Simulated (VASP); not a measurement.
# CdF₂: electron bands

CdF₂, cubic, space group Fm3̄m (No. 225), with a = 5.388 Å. These bands were taken from an LDA calculation by VASP (a plane-wave cutoff of 460 eV and 10 × 10 × 10 k-points). Dots are the computed points. Zero is the top of the valence band.

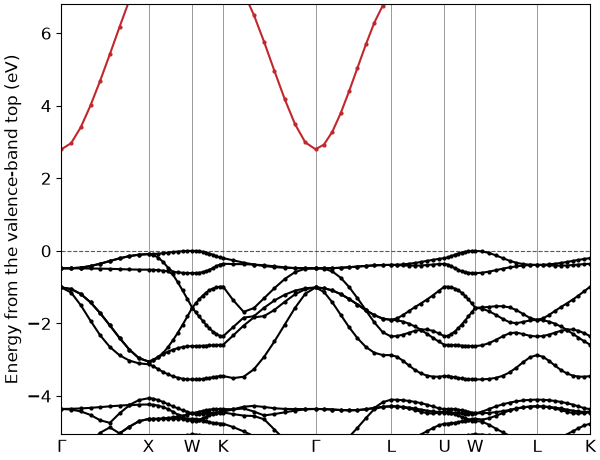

Along this path the valence-band top lies at W and the conduction-band bottom at Γ. The gap between them is 2.80 eV and indirect; the smallest vertical gap is 3.28 eV, at Γ. The top valence bands (6 of them) reach down to −3.5 eV. LDA as a rule gives too small a gap, so the measured one is probably larger. The run leaves out spin–orbit coupling, which splits some of these bands by up to a few tenths of an eV.

```
point  highest filled (eV)  lowest empty (eV)  difference (eV)
    Γ                −0.48               2.80             3.28
    X                −0.09               7.76             7.85
    W                 0.00               7.83             7.83
    K                −0.20               7.72             7.92
    L                −0.39               6.95             7.34
    U                −0.20               7.72             7.92
```

Some of these levels lie outside the frame of the plot.

Cost of the run (VASP, SCF and bands, LDA, CdF2, 3 atoms, k-mesh 10×10×10, cutoff 460 eV): 9.4 s of wall time on 4 MPI ranks of Intel Xeon 6975P-C (Granite Rapids), shared host.
